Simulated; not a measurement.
# Valence spectra of 1T-PtS₂ trilayer from ultraviolet to X-rays

1T-PtS₂ trilayer, with a = 3.543 Å in the plane. A PBEsol calculation by the program (a plane-wave cutoff of 420 eV and 12 × 12 × 1 k-points). Each shell's density of states is weighted with its atomic cross section and broadened (Gaussian of 0.45 eV, Lorentzian of 0.05 eV growing by 0.08 eV per eV of depth). Atoms further below the surface count less.

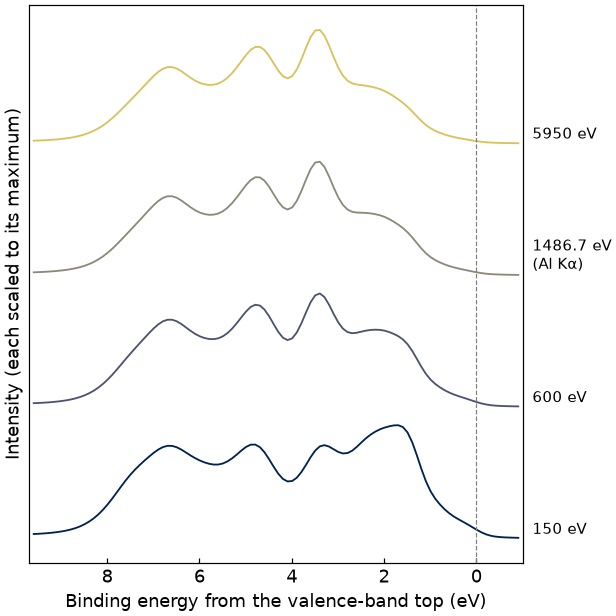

Shares of the plotted intensity:

```
    photon energy  Pt 5d (%)  S 3p (%)
           150 eV         22        72
           600 eV         65        30
1486.7 eV (Al Kα)         86        10
          5950 eV         93         3
```

The strongest peak in the plot lies at 1.7 eV for 150 eV photons and at 3.4 eV for 600 eV photons. Pt 5d gives 22 % of the plotted intensity at 150 eV and 93 % at 5950 eV. Another strong line lies outside the plot: S 3s at 13.6 eV (with 150 eV photons).

Kohn–Sham levels stand in for ionisation energies here, which is an approximation. The run has no spin–orbit coupling, which matters for Pt.

The run (SCF, states at listed k-points, fields at the nuclei and DOS, PBEsol, PtS2, 9 atoms, k-mesh 12×12×1, cutoff 420 eV) took 17 s on 4 threads of Intel Xeon 6975P-C (Granite Rapids), shared host.
